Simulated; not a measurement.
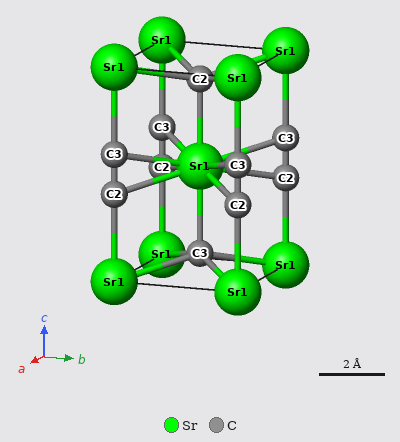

Fig. 1: The structure as given in the input (ball-and-stick view of the cell 2 times as large as that of the calculation, set on its symmetry axes, seen slightly off an axis; atoms are numbered from 1 in the order of the input). Near neighbours in the crystal (not all of them lie inside the picture): Sr has 10 C at 2.75 to 2.95 Å; C has 1 C at 1.26 Å and 5 Sr at 2.75 to 2.95 Å.

**Single-point calculation, with input and output: SrC₂**

SrC₂ (3 atoms in the cell), computed with DFT, PBE, dispersion d3bj, plane waves, PAW, no spin polarisation.

The structure derives from an entry of the Crystallography Open Database. Figures and captions count atoms from 1; the log counts them from 0 in places.

Input file
```yaml
crystal:
  lattice:
    - [-2.0396602522, 2.0396602522, 3.381480405]
    - [2.0396602522, -2.0396602522, 3.381480405]
    - [2.0396602522, 2.0396602522, -3.381480405]
  atoms:
    - { symbol: Sr, position: [0.0, 0.0, 0.0] }
    - { symbol: C, position: [0.4068588288, 0.4068588288, 0.0] }
    - { symbol: C, position: [0.5931411712, 0.5931411712, 0.0] }
basis:
  ecutwfc: 420
kpoints:
  mp_grid: { grid: [8, 8, 8], shift: [0.5, 0.5, 0.5] }
hamiltonian:
  xc: pbe
  dispersion: d3bj
scf:
  occupations: { method: methfessel_paxton, width: 0.15 }
output:
  forces: true
  eigenvalues: true
  stress: true
```

Run on 2 threads of Intel Xeon @ 2.80GHz (Skylake/Cascade Lake), 24 GiB of memory available, shared host.

Command:
```bash
dft run input.yaml --threads 2 --pin off --max-ram 5120MiB --backend cpu --events-out ev --progress --plain --runs-dir out
```

The program's output
```
Engine: dft, x86_64-unknown-linux-gnu
Pseudopotentials: kind: paw
Pseudopotential: Sr, paw, valence charge 10, recommended cutoff 420 eV (normal), Sr.paw
Pseudopotential: C, paw, valence charge 4, recommended cutoff 420 eV (normal), C.paw
Functional definition: PBE
  parameter kappa = 0.804
  parameter beta = 0.06672455060314922
  exchange = pbe_x(kappa = kappa, mu = beta*pi^2/3)
  correlation = pbe_c(beta = beta)
Crystal: 3 atoms, lattice volume = 56.271 Å³
Basis set: ecut = 420 eV, 1111 PW (Γ), exchange–correlation on 60×60×60 points (8 copies of the dense FFT grid, shifted against one another)
Bands: 13, of which v1, the nominal top of the filled ones, is band 9 counted from 1 (8 counted from 0)
Symmetry: 16 space group operations
Space group: I4/mmm (ITA 139), of the structure as read, at distance tolerance 3.8e-5 Å
k-points: 56 of 512
Non-local potential: Sr, projectors of the file, l = 0: 3, l = 1: 2, l = 2: 2
Non-local potential: C, projectors of the file, l = 0: 2, l = 1: 2, l = 2: 1
PAW form: soft (Blöchl's): semilocal exchange-correlation on the pseudo side does not see the compensation charge
PAW one-centre angular grid: Sr, 110 points (default); XC on 64 Gauss nodes
PAW one-centre angular grid: C, 110 points (default); XC on 64 Gauss nodes
Initial density: superposition of atomic densities (neutral atoms: chi_scale 0, normalization atom), corrected by the library's trained network
Initial wavefunctions: pseudopotential atomic-orbital guess
Functional: x = pbe(κ = 0.804, μ = 0.2195149727645171), c = pbe(β = 0.06672455060314922)
SCF iter   1: F=—  HF=-4046.544635 eV  |F-HF|=—  |Δ(HF+E_count)|=         —  Δρ=2.07e-3  dr2=1.97e-3  ethr=1.77e-3  ⟨swp⟩=6.3  Hψ=5073  notcnv=0
preconditioner: auto → none  [insulator: Δε(μ)=1.775 eV  Ē_g=13.837 eV  σ=0.150 eV  W_gap=1.00  n_scr=14 (ndim 8)  ℏωp=19.8 eV  f_vac=0.000  D(μ)=-0.00/eV (n_scr^D=0)  ε∞_Penn≈3.0]
SCF iter   2: F=—  HF=-4046.548283 eV  |F-HF|=—  |Δ(HF+E_count)|=   3.65e-3  S|Δr|=    0.00e0  Δρ=9.99e-4  dr2=3.86e-4  ethr=1.10e-5  ⟨swp⟩=2.6  Hψ=1704  notcnv=0
SCF iter   3: F=—  HF=-4046.548810 eV  |F-HF|=—  |Δ(HF+E_count)|=   5.26e-4  S|Δr|=    0.00e0  Δρ=5.09e-4  dr2=5.33e-5  ethr=2.14e-6  ⟨swp⟩=2.0  Hψ=951  notcnv=0
SCF iter   4: F=—  HF=-4046.549132 eV  |F-HF|=—  |Δ(HF+E_count)|=   3.23e-4  S|Δr|=    0.00e0  Δρ=7.62e-5  dr2=5.47e-6  ethr=2.96e-7  ⟨swp⟩=3.0  Hψ=1316  notcnv=0
SCF iter   5: F=—  HF=-4046.549131 eV  |F-HF|=—  |Δ(HF+E_count)|=   1.44e-6  S|Δr|=    0.00e0  Δρ=2.56e-5  dr2=6.05e-7  ethr=3.04e-8  ⟨swp⟩=2.3  Hψ=1012  notcnv=0
SCF iter   6: F=-4046.549131 eV  HF=-4046.549131 eV  |F-HF|=2.84e-8  |Δ(HF+E_count)|=   1.07e-7  S|Δr|=    0.00e0  Δρ=6.80e-6  dr2=4.18e-8  ethr=5.56e-10  ⟨swp⟩=8.0  Hψ=4118  notcnv=0
SCF 1 converged in 6 iterations: F = -4046.549131 eV  dr2 = 4.18e-8
  greatest PAW one-centre occupation: 0.987 electrons in one spin orbital (limit 2), on the Sr atom at site 0 (counted from 0), in its partial waves of l = 0
SCF converged after 6 iterations
Stability not checked: this state was not tested for a lower state beside it, because cold or Methfessel-Paxton smearing, or corrected tetrahedra, fill the levels in a way that the test cannot read (fill_not_monotonic; see scf.lower_state_search)
Free energy (F): -4046.549131 eV
Harris-Foulkes:  -4046.549131 eV  (|F-HF|=2.84e-8)
Internal energy: -4046.549131 eV  (E = F + TS)
E sigma→0 (E₀):  -4046.549131 eV
Fermi energy:    5.752917 eV
Step filling:    the computed levels leave a gap of 1.7610 eV = 11.7 smearing widths at the electron count; against every level under it full and every level over it empty, smearing changes F+E_penalty+E_count by +7.33e-16 meV and its σ→0 estimate by -1.22e-14 meV
--- Per-component energies (eV) ---
  E_band       = -108.235171
  E_kinetic    = 418.462506
  E_local      = -897.435866  (includes V_loc(G=0)·N_el)
  E_nonlocal   = 258.497104
  E_hartree    = 222.271535
  E_xc         = -268.272805
  E_vxc        = -279.255009  (∫ρ·V_xc dr)
  E_paw        = -2892.355893  (= ΣΔE_a)
  E_vpaw       = -53.046111  (= ΣTr[D̂ρ^β])
  E_aug_tail   = 0.000012  (compensation charges beyond the density's cutoff)
  E_ewald      = -887.207292
  E_disp       = -0.508434  (pairwise vdW)
  E_smearing   = 0.000000  (= −TS)
  E_closure    = -0.000000  (closes the sum)
  Σ components = -4046.549131   (vs F -4046.549131, Δ=0.00e0)
--- Forces (eV/Å), atoms counted from 1 ---
  atom   1  Sr     0.00000000     0.00000000     0.00000000
  atom   2  C     -0.00000000    -0.00000000    -0.00830592
  atom   3  C     -0.00000000     0.00000000     0.00830592
  max |Σ_I F_I| component: 4.16e-17 eV/Å
--- Stress (GPa, compression-positive) ---
       -0.075988       0.000000       0.000000
        0.000000      -0.075988       0.000000
        0.000000      -0.000000       0.087707
  P = ⅓ Tr σ = -0.0214 GPa (-0.214 kbar)
--- Band table (eV; the first three rows and the last of 56) ---
  k-point 0: bands = ["-28.2445", "-10.3350", "-10.2645", "-10.1474", "-7.3665", "2.0087", "3.0140", "3.8399", "3.9348", "8.0991", "9.0466", "10.0290", "10.8683"]
  k-point 1: bands = ["-28.2350", "-10.4637", "-10.3203", "-10.1673", "-7.2013", "1.9245", "2.6959", "3.7821", "3.8810", "7.3826", "10.4142", "11.4293", "11.5357"]
  k-point 2: bands = ["-28.2257", "-10.4929", "-10.3760", "-10.1917", "-7.2586", "1.9432", "2.8065", "3.7028", "4.0936", "6.8308", "10.9122", "12.1804", "12.9688"]
  k-point 55: bands = ["-28.2343", "-10.3495", "-10.3489", "-10.2842", "-7.3049", "1.2111", "3.4523", "3.6026", "4.8066", "8.6208", "11.3858", "11.5266", "11.7655"]
```

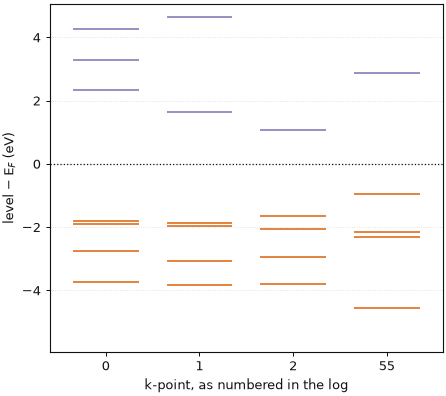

Fig. 2: Kohn–Sham levels near the Fermi level (dotted) at the few k-points that the log prints; levels within 0.02 eV of each other stand side by side. Among these points the highest filled and lowest empty levels are 2.02 eV apart; the gap on the full mesh, 1.76 eV, has an edge at a point that isn't printed.

Key numbers

```json
{"quantity": "outcome", "value": "converged"}
{"quantity": "space group (tolerance 0.01 Å)", "value": "I4/mmm (139)"}
{"quantity": "electrons treated", "value": "18"}
{"quantity": "free energy", "value": "−4046.5491 eV"}
{"quantity": "Fermi energy", "value": "5.753 eV"}
{"quantity": "gap on the k-point mesh", "value": "1.76 eV"}
{"quantity": "pressure", "value": "−0.02 GPa"}
{"quantity": "largest force (length of the vector)", "value": "0.008 eV/Å"}
{"quantity": "wall time", "value": "0.97 s (CPU time 1.8 s)"}
{"quantity": "peak memory", "value": "0.4 GiB"}
```

Notes

Settings chosen away from the usual ones: kpoints.mp_grid.shift set to [0.5, 0.5, 0.5]; scf.occupations.method set to methfessel_paxton (from gaussian); scf.occupations.width set to 0.15 (from 0.02).
